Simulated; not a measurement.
## Field-gradient calculation, with input and output: SbH$_{12}$C$_{2}$N$_{6}$F$_{5}$ (part 1 of 2)

- system: SbH$_{12}$C$_{2}$N$_{6}$F$_{5}$ (C2/m, 52 atoms in the cell)
- method: DFT, r2SCAN, plane-wave PAW, default files, scalar-relativistic, no spin polarisation

It belongs to a series of runs on one base structure; here: functional r2SCAN at the relaxed positions.

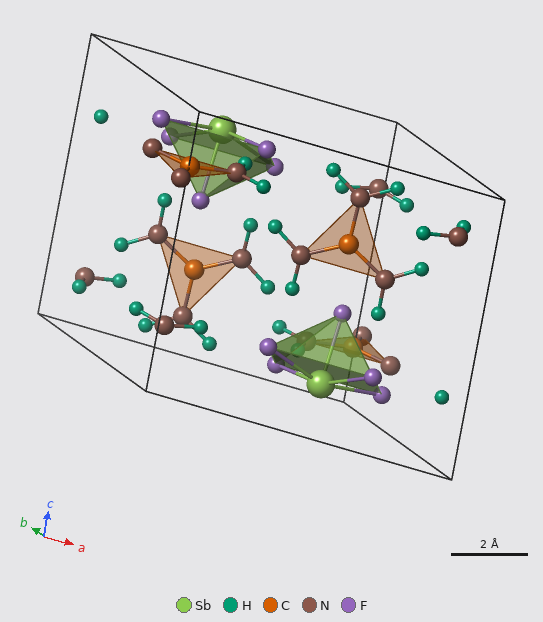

**Figure 1.** The structure as given in the input (polyhedral view of the reduced cell, seen slightly off an axis; polyhedra are completed across the faces of the cell).

The input:
```yaml
crystal:
  lattice:
    - [7.95, -4.228, 0.0]
    - [7.95, 4.228, 0.0]
    - [-5.0363607517, 0.0, 8.3192965675]
  atoms:
    - { symbol: Sb, position: [0.6579816758, 0.6579816758, 0.1467487397] }
    - { symbol: Sb, position: [0.3420183242, 0.3420183242, 0.8532512603] }
    - { symbol: H, position: [0.0051141744, 0.2162169958, 0.2358491101] }
    - { symbol: H, position: [0.7837830042, 0.9948858256, 0.7641508899] }
    - { symbol: H, position: [0.9948858256, 0.7837830042, 0.7641508899] }
    - { symbol: H, position: [0.2162169958, 0.0051141744, 0.2358491101] }
    - { symbol: H, position: [0.0148699269, 0.7300503149, 0.171448312] }
    - { symbol: H, position: [0.2699496851, 0.9851300731, 0.828551688] }
    - { symbol: H, position: [0.9851300731, 0.2699496851, 0.828551688] }
    - { symbol: H, position: [0.7300503149, 0.0148699269, 0.171448312] }
    - { symbol: H, position: [0.2175657751, 0.7405167012, 0.1977279032] }
    - { symbol: H, position: [0.2594832988, 0.7824342249, 0.8022720968] }
    - { symbol: H, position: [0.7824342249, 0.2594832988, 0.8022720968] }
    - { symbol: H, position: [0.7405167012, 0.2175657751, 0.1977279032] }
    - { symbol: H, position: [0.6266470795, 0.8360743096, 0.8613597581] }
    - { symbol: H, position: [0.1639256904, 0.3733529205, 0.1386402419] }
    - { symbol: H, position: [0.3733529205, 0.1639256904, 0.1386402419] }
    - { symbol: H, position: [0.8360743096, 0.6266470795, 0.8613597581] }
    - { symbol: H, position: [0.7808366463, 0.4999092044, 0.4474054784] }
    - { symbol: H, position: [0.5000907956, 0.2191633537, 0.5525945216] }
    - { symbol: H, position: [0.2191633537, 0.5000907956, 0.5525945216] }
    - { symbol: H, position: [0.4999092044, 0.7808366463, 0.4474054784] }
    - { symbol: H, position: [0.918419193, 0.4390413227, 0.6287501129] }
    - { symbol: H, position: [0.5609586773, 0.081580807, 0.3712498871] }
    - { symbol: H, position: [0.081580807, 0.5609586773, 0.3712498871] }
    - { symbol: H, position: [0.4390413227, 0.918419193, 0.6287501129] }
    - { symbol: C, position: [0.9859966106, 0.9859966106, 0.1987362271] }
    - { symbol: C, position: [0.0140033894, 0.0140033894, 0.8012637729] }
    - { symbol: C, position: [0.6747754896, 0.6747754896, 0.6425422346] }
    - { symbol: C, position: [0.3252245104, 0.3252245104, 0.3574577654] }
    - { symbol: "N", position: [0.0756428792, 0.0756428792, 0.2182369576] }
    - { symbol: "N", position: [0.9243571208, 0.9243571208, 0.7817630424] }
    - { symbol: "N", position: [0.0789675953, 0.8040242639, 0.1879838354] }
    - { symbol: "N", position: [0.1959757361, 0.9210324047, 0.8120161646] }
    - { symbol: "N", position: [0.9210324047, 0.1959757361, 0.8120161646] }
    - { symbol: "N", position: [0.8040242639, 0.0789675953, 0.1879838354] }
    - { symbol: "N", position: [0.7074161174, 0.7074161174, 0.8008595705] }
    - { symbol: "N", position: [0.2925838826, 0.2925838826, 0.1991404295] }
    - { symbol: "N", position: [0.7943890212, 0.5197179335, 0.5642597268] }
    - { symbol: "N", position: [0.4802820665, 0.2056109788, 0.4357402732] }
    - { symbol: "N", position: [0.2056109788, 0.4802820665, 0.4357402732] }
    - { symbol: "N", position: [0.5197179335, 0.7943890212, 0.5642597268] }
    - { symbol: F, position: [0.7645118421, 0.7645118421, 0.3734330033] }
    - { symbol: F, position: [0.2354881579, 0.2354881579, 0.6265669967] }
    - { symbol: F, position: [0.4298677289, 0.7722965462, 0.2386159958] }
    - { symbol: F, position: [0.2277034538, 0.5701322711, 0.7613840042] }
    - { symbol: F, position: [0.5701322711, 0.2277034538, 0.7613840042] }
    - { symbol: F, position: [0.7722965462, 0.4298677289, 0.2386159958] }
    - { symbol: F, position: [0.9257430757, 0.5799221843, 0.1393356467] }
    - { symbol: F, position: [0.4200778157, 0.0742569243, 0.8606643533] }
    - { symbol: F, position: [0.0742569243, 0.4200778157, 0.8606643533] }
    - { symbol: F, position: [0.5799221843, 0.9257430757, 0.1393356467] }
kpoints:
  mp_grid: { grid: [3, 3, 3] }
scf:
  occupations: { method: fermi_dirac, width: 0.02 }
hamiltonian:
  xc: r2scan
  pseudopotentials: { kind: paw }
output:
  forces: true
  stress: true
  populations: true
  efg:
    quadrupole_moments_barn: { Sb: -0.543, H: 0.00285783, "N": 0.02044 }
    contact_densities: true
```

Hardware: 1 thread of Arm Neoverse V1, 24 GiB of memory available, shared host.

Run as:
```bash
dft run input.yaml --threads 1 --pin off --max-ram 3072MiB --backend cpu --events-out ev --progress --plain --runs-dir out
```

Output:
```
Sb: output.efg is read without spin–orbit coupling, which moves field gradients at and beside such atoms by some per cent and up to a factor of two; PAW files take it under magnetization.noncollinear and magnetization.spin_orbit
Engine: dft, aarch64-unknown-linux-gnu
Pseudopotentials: kind: paw
Pseudopotential: Sb, paw, valence charge 15, recommended cutoff 500 eV (meta_gga), Sb.paw
Pseudopotential: H, paw, valence charge 1, recommended cutoff 500 eV (meta_gga), H.paw
Pseudopotential: C, paw, valence charge 4, recommended cutoff 500 eV (meta_gga), C.paw
Pseudopotential: N, paw, valence charge 5, recommended cutoff 500 eV (meta_gga), N.paw
Pseudopotential: F, paw, valence charge 7, recommended cutoff 500 eV (meta_gga), F.paw
Functional definition: r2SCAN
  parameter k0 = 0.174
  parameter k1 = 0.065
  parameter a1 = 4.9479
  exchange = r2scan_x(k0 = k0, k1 = k1, a1 = a1)
  correlation = r2scan_c
Crystal: 52 atoms, lattice volume = 559.266 Å³
Basis set: ecut = 500 eV, 14209 PW (Γ), exchange–correlation on 288×288×288 points (64 copies of the dense FFT grid, shifted against one another)
Bands: 152, of which v1, the nominal top of the filled ones, is band 100 counted from 1 (99 counted from 0)
Symmetry: 4 space group operations
Space group: C2/m (ITA 12), of the structure as read, at distance tolerance 8.2e-5 Å
k-points: 10 of 27
Non-local potential: Sb, projectors of the file, l = 0: 2, l = 1: 2, l = 2: 2, l = 3: 2
Non-local potential: H, projectors of the file, l = 0: 2, l = 1: 1
Non-local potential: C, projectors of the file, l = 0: 2, l = 1: 2, l = 2: 1
Non-local potential: N, projectors of the file, l = 0: 2, l = 1: 2, l = 2: 1
Non-local potential: F, projectors of the file, l = 0: 2, l = 1: 2, l = 2: 1
PAW form: soft (Blöchl's): semilocal exchange-correlation on the pseudo side does not see the compensation charge
PAW frozen core: Sb, regenerated for the run's functional (the file was generated under x = pbe(κ = 0.804, μ = 0.2195149727645171), c = pbe(β = 0.06672455060314922))
PAW frozen core: C, regenerated for the run's functional (the file was generated under x = pbe(κ = 0.804, μ = 0.2195149727645171), c = pbe(β = 0.06672455060314922))
PAW frozen core: N, regenerated for the run's functional (the file was generated under x = pbe(κ = 0.804, μ = 0.2195149727645171), c = pbe(β = 0.06672455060314922))
PAW frozen core: F, regenerated for the run's functional (the file was generated under x = pbe(κ = 0.804, μ = 0.2195149727645171), c = pbe(β = 0.06672455060314922))
PAW one-centre angular grid: Sb, 590 points (default); XC on 160 Gauss nodes
PAW one-centre angular grid: H, 302 points (default); XC on 160 Gauss nodes
PAW one-centre angular grid: C, 302 points (default); XC on 239 of its mesh's 2573 points in the sphere
PAW one-centre angular grid: N, 302 points (default); XC on 160 Gauss nodes
PAW one-centre angular grid: F, 302 points (default); XC on 160 Gauss nodes
Initial density: superposition of atomic densities (neutral atoms: chi_scale 0, normalization atom), corrected by the library's trained network
Initial wavefunctions: pseudopotential atomic-orbital guess
Functional: x = r2scan, c = r2scan; τ floored in thin density (d = 2e-4 eV/Å³)
SCF iter   1: F=—  HF=-27121.247851 eV  |F-HF|=—  |Δ(HF+E_count)|=         —  Δρ=7.70e-3  dr2=2.87e-1  dr2_τ=3.77e0  ethr=1.77e-3  ⟨swp⟩=5.6  Hψ=6646  notcnv=0  defer=288
preconditioner: auto → Resta (q_TF=auto, 2.299 Å⁻¹)  ε∞=2.3  [insulator: Δε(μ)=5.546 eV  Ē_g=18.273 eV  σ=0.020 eV  W_gap=1.00  n_scr=116 (ndim 8)  ℏωp=21.1 eV  f_vac=0.240  D(μ)=0.00/eV (n_scr^D=0)  ε∞_Penn≈2.3]
SCF iter   2: F=—  HF=-27120.819375 eV  |F-HF|=—  |Δ(HF+E_count)|=   4.28e-1  Δρ=4.03e-3  dr2=3.76e-2  dr2_τ=6.83e-3  ethr=1.44e-4  ⟨swp⟩=3.0  Hψ=2807  notcnv=0  defer=438
SCF iter   3: F=—  HF=-27120.808854 eV  |F-HF|=—  |Δ(HF+E_count)|=   1.05e-2  Δρ=1.29e-3  dr2=5.89e-3  dr2_τ=8.27e-4  ethr=1.88e-5  ⟨swp⟩=2.0  Hψ=1803  notcnv=0  defer=438
SCF iter   4: F=—  HF=-27120.811104 eV  |F-HF|=—  |Δ(HF+E_count)|=   2.25e-3  Δρ=3.45e-4  dr2=3.71e-4  dr2_τ=5.65e-5  ethr=2.95e-6  ⟨swp⟩=2.9  Hψ=2180  notcnv=0  defer=438
SCF iter   5: F=—  HF=-27120.811270 eV  |F-HF|=—  |Δ(HF+E_count)|=   1.66e-4  Δρ=1.28e-4  dr2=6.83e-5  dr2_τ=8.36e-6  ethr=1.85e-7  ⟨swp⟩=2.0  Hψ=2027  notcnv=0  defer=438
SCF iter   6: F=—  HF=-27120.811829 eV  |F-HF|=—  |Δ(HF+E_count)|=   5.59e-4  Δρ=4.46e-5  dr2=1.05e-5  dr2_τ=9.94e-7  ethr=3.42e-8  ⟨swp⟩=2.0  Hψ=1982  notcnv=0  defer=438
SCF iter   7: F=—  HF=-27120.811839 eV  |F-HF|=—  |Δ(HF+E_count)|=   1.02e-5  Δρ=1.63e-5  dr2=1.46e-6  dr2_τ=8.57e-8  ethr=5.27e-9  ⟨swp⟩=2.0  Hψ=1982  notcnv=0  defer=438
SCF iter   8: F=—  HF=-27120.811840 eV  |F-HF|=—  |Δ(HF+E_count)|=   1.07e-6  Δρ=7.62e-6  dr2=2.43e-7  dr2_τ=2.41e-8  ethr=7.28e-10  ⟨swp⟩=2.0  Hψ=1982  notcnv=0  defer=438
SCF iter   9: F=-27120.811840 eV  HF=-27120.811840 eV  |F-HF|=3.46e-8  |Δ(HF+E_count)|=   1.45e-7  Δρ=2.12e-6  dr2=2.25e-8  dr2_τ=2.28e-9  ethr=5.00e-11  ⟨swp⟩=16.9  Hψ=10587  notcnv=0
SCF 1 converged in 9 iterations: F = -27120.811840 eV  dr2 = 2.25e-8
  greatest PAW one-centre occupation: 0.996 electrons in one spin orbital (limit 2), on the Sb atom at site 1 (counted from 0), in its partial waves of l = 2
SCF converged after 9 iterations
Free energy (F): -27120.811840 eV
Harris-Foulkes:  -27120.811840 eV  (|F-HF|=3.46e-8)
Internal energy: -27120.811840 eV  (E = F + TS)
E sigma→0 (E₀):  -27120.811840 eV
Fermi energy:    2.658819 eV
--- Per-component energies (eV) ---
  E_band       = -2081.861033
  E_kinetic    = 4775.917408
  E_local      = -19604.527325  (includes V_loc(G=0)·N_el)
  E_nonlocal   = 2146.181349
  E_hartree    = 7670.213579
  E_xc         = -2152.602607
  E_vxc        = -2940.391878  (∫ρ·V_xc dr)
  E_paw        = -13206.488881  (= ΣΔE_a)
  E_vpaw       = -1998.182192  (= ΣTr[D̂ρ^β])
  E_aug_tail   = -0.000250  (compensation charges beyond the density's cutoff)
  E_vtau       = 198.710342  (kinetic-family band-sum trace: ∫τ·v_τ [+ j·A + Jᵃ·Aᵃ] dr)
  E_ewald      = -6749.749403
  E_core_change = 0.244289  (= ΣΔE_core)
  E_smearing   = -0.000000  (= −TS)
  E_closure    = -0.000000  (closes the sum)
  Σ components = -27120.811840   (vs F -27120.811840, Δ=0.00e0)
--- Forces (eV/Å), atoms counted from 1 ---
  atom   1  Sb     0.13338684     0.00000000     0.49859235
  atom   2  Sb    -0.13338684     0.00000000    -0.49859235
  atom   3  H     -0.16309452    -0.29903444    -0.04748880
  atom   4  H      0.16309452    -0.29903444     0.04748880
  atom   5  H      0.16309452     0.29903444     0.04748880
  atom   6  H     -0.16309452     0.29903444    -0.04748880
  atom   7  H      0.34559708     0.04368815     0.04029963
  atom   8  H     -0.34559708     0.04368815    -0.04029963
  atom   9  H     -0.34559708    -0.04368815    -0.04029963
  atom  10  H      0.34559708    -0.04368815     0.04029963
  atom  11  H     -0.17360111     0.29752135    -0.03172781
  atom  12  H      0.17360111     0.29752135     0.03172781
  atom  13  H      0.17360111    -0.29752135     0.03172781
  atom  14  H     -0.17360111    -0.29752135    -0.03172781
  atom  15  H     -0.02552888    -0.28108402    -0.16268433
  atom  16  H      0.02552888    -0.28108402     0.16268433
  atom  17  H      0.02552888     0.28108402     0.16268433
  atom  18  H     -0.02552888     0.28108402    -0.16268433
  atom  19  H     -0.09817896     0.04007250     0.32718506
  atom  20  H      0.09817896     0.04007250    -0.32718506
  atom  21  H      0.09817896    -0.04007250    -0.32718506
  atom  22  H     -0.09817896    -0.04007250     0.32718506
  atom  23  H     -0.00659002     0.29207859    -0.15337822
  atom  24  H      0.00659002     0.29207859     0.15337822
  atom  25  H      0.00659002    -0.29207859     0.15337822
  atom  26  H     -0.00659002    -0.29207859    -0.15337822
  atom  27  C      0.00955415     0.00000000    -0.02260823
  atom  28  C     -0.00955415     0.00000000     0.02260823
  atom  29  C      0.06547315     0.00000000     0.01879728
  atom  30  C     -0.06547315     0.00000000    -0.01879728
  atom  31  N     -0.02798304     0.00000000     0.05201552
  atom  32  N      0.02798304     0.00000000    -0.05201552
  atom  33  N      0.02122555     0.00510517    -0.01362382
  atom  34  N     -0.02122555     0.00510517     0.01362382
  atom  35  N     -0.02122555    -0.00510517     0.01362382
  atom  36  N      0.02122555    -0.00510517    -0.01362382
  atom  37  N      0.11270434     0.00000000    -0.00664863
  atom  38  N     -0.11270434     0.00000000     0.00664863
  atom  39  N      0.10173521     0.01170732     0.03723410
  atom  40  N     -0.10173521     0.01170732    -0.03723410
  atom  41  N     -0.10173521    -0.01170732    -0.03723410
  atom  42  N      0.10173521    -0.01170732     0.03723410
  atom  43  F     -0.19474378     0.00000000    -0.56150352
  atom  44  F      0.19474378     0.00000000     0.56150352
  atom  45  F      0.26554921    -0.23656952    -0.05384816
  atom  46  F     -0.26554921    -0.23656952     0.05384816
  atom  47  F     -0.26554921     0.23656952     0.05384816
  atom  48  F      0.26554921     0.23656952    -0.05384816
  atom  49  F     -0.23277800     0.22712856     0.06762896
  atom  50  F      0.23277800     0.22712856    -0.06762896
  atom  51  F      0.23277800    -0.22712856    -0.06762896
  atom  52  F     -0.23277800    -0.22712856     0.06762896
  max |Σ_I F_I| component: 1.39e-16 eV/Å
--- Stress (GPa, compression-positive) ---
       -1.892739       0.000000       0.050937
        0.000000      -2.684124       0.000000
        0.050942       0.000000      -1.668303
  P = ⅓ Tr σ = -2.0817 GPa (-20.817 kbar)
--- PAW observables at the nuclei: V_zz in 10²¹ V/m², potentials from the cell's mean, atoms counted from 1 ---
  atom   1  Sb V_zz =   -32.856107   η = 0.0659   by run symmetry: allowed   C_q = +431.3902 MHz
            electrostatic potential = -8399.063758 V   contact ρ = 1349324.730710 e/Å³
  atom   2  Sb V_zz =   -32.856107   η = 0.0659   by run symmetry: allowed   C_q = +431.3902 MHz
            electrostatic potential = -8399.063758 V   contact ρ = 1349324.730710 e/Å³
  atom   3  H  V_zz =    +3.256673   η = 0.1986   by run symmetry: allowed   C_q = +0.2250 MHz
            electrostatic potential = -34.350571 V   contact ρ = 2.974450 e/Å³
  atom   4  H  V_zz =    +3.256673   η = 0.1986   by run symmetry: allowed   C_q = +0.2250 MHz
            electrostatic potential = -34.350571 V   contact ρ = 2.974450 e/Å³
  atom   5  H  V_zz =    +3.256673   η = 0.1986   by run symmetry: allowed   C_q = +0.2250 MHz
            electrostatic potential = -34.350571 V   contact ρ = 2.974450 e/Å³
  atom   6  H  V_zz =    +3.256673   η = 0.1986   by run symmetry: allowed   C_q = +0.2250 MHz
            electrostatic potential = -34.350571 V   contact ρ = 2.974450 e/Å³
  atom   7  H  V_zz =    +2.971711   η = 0.2192   by run symmetry: allowed   C_q = +0.2054 MHz
            electrostatic potential = -34.253205 V   contact ρ = 2.909537 e/Å³
  atom   8  H  V_zz =    +2.971711   η = 0.2192   by run symmetry: allowed   C_q = +0.2054 MHz
            electrostatic potential = -34.253205 V   contact ρ = 2.909537 e/Å³
  atom   9  H  V_zz =    +2.971711   η = 0.2192   by run symmetry: allowed   C_q = +0.2054 MHz
            electrostatic potential = -34.253205 V   contact ρ = 2.909537 e/Å³
  atom  10  H  V_zz =    +2.971711   η = 0.2192   by run symmetry: allowed   C_q = +0.2054 MHz
            electrostatic potential = -34.253205 V   contact ρ = 2.909537 e/Å³
  atom  11  H  V_zz =    +3.285398   η = 0.1923   by run symmetry: allowed   C_q = +0.2270 MHz
            electrostatic potential = -34.306605 V   contact ρ = 2.989937 e/Å³
  atom  12  H  V_zz =    +3.285398   η = 0.1923   by run symmetry: allowed   C_q = +0.2270 MHz
            electrostatic potential = -34.306605 V   contact ρ = 2.989937 e/Å³
  atom  13  H  V_zz =    +3.285398   η = 0.1923   by run symmetry: allowed   C_q = +0.2270 MHz
            electrostatic potential = -34.306605 V   contact ρ = 2.989937 e/Å³
  atom  14  H  V_zz =    +3.285398   η = 0.1923   by run symmetry: allowed   C_q = +0.2270 MHz
            electrostatic potential = -34.306605 V   contact ρ = 2.989937 e/Å³
  atom  15  H  V_zz =    +3.161913   η = 0.1865   by run symmetry: allowed   C_q = +0.2185 MHz
            electrostatic potential = -34.269775 V   contact ρ = 2.956595 e/Å³
  atom  16  H  V_zz =    +3.161913   η = 0.1865   by run symmetry: allowed   C_q = +0.2185 MHz
            electrostatic potential = -34.269775 V   contact ρ = 2.956595 e/Å³
  atom  17  H  V_zz =    +3.161913   η = 0.1865   by run symmetry: allowed   C_q = +0.2185 MHz
            electrostatic potential = -34.269775 V   contact ρ = 2.956595 e/Å³
  atom  18  H  V_zz =    +3.161913   η = 0.1865   by run symmetry: allowed   C_q = +0.2185 MHz
            electrostatic potential = -34.269775 V   contact ρ = 2.956595 e/Å³
  atom  19  H  V_zz =    +2.986285   η = 0.2123   by run symmetry: allowed   C_q = +0.2064 MHz
            electrostatic potential = -34.338535 V   contact ρ = 2.913942 e/Å³
  atom  20  H  V_zz =    +2.986285   η = 0.2123   by run symmetry: allowed   C_q = +0.2064 MHz
            electrostatic potential = -34.338535 V   contact ρ = 2.913942 e/Å³
  atom  21  H  V_zz =    +2.986285   η = 0.2123   by run symmetry: allowed   C_q = +0.2064 MHz
            electrostatic potential = -34.338535 V   contact ρ = 2.913942 e/Å³
  atom  22  H  V_zz =    +2.986285   η = 0.2123   by run symmetry: allowed   C_q = +0.2064 MHz
            electrostatic potential = -34.338535 V   contact ρ = 2.913942 e/Å³
  atom  23  H  V_zz =    +3.307172   η = 0.1729   by run symmetry: allowed   C_q = +0.2285 MHz
            electrostatic potential = -34.349361 V   contact ρ = 2.984635 e/Å³
  atom  24  H  V_zz =    +3.307172   η = 0.1729   by run symmetry: allowed   C_q = +0.2285 MHz
            electrostatic potential = -34.349361 V   contact ρ = 2.984635 e/Å³
  atom  25  H  V_zz =    +3.307172   η = 0.1729   by run symmetry: allowed   C_q = +0.2285 MHz
            electrostatic potential = -34.349361 V   contact ρ = 2.984635 e/Å³
```

The run behind this (52 atoms in its input) needed 3.9 min of wall time on one thread of Arm Neoverse V1. The machine was shared with other jobs. The program was a development build.
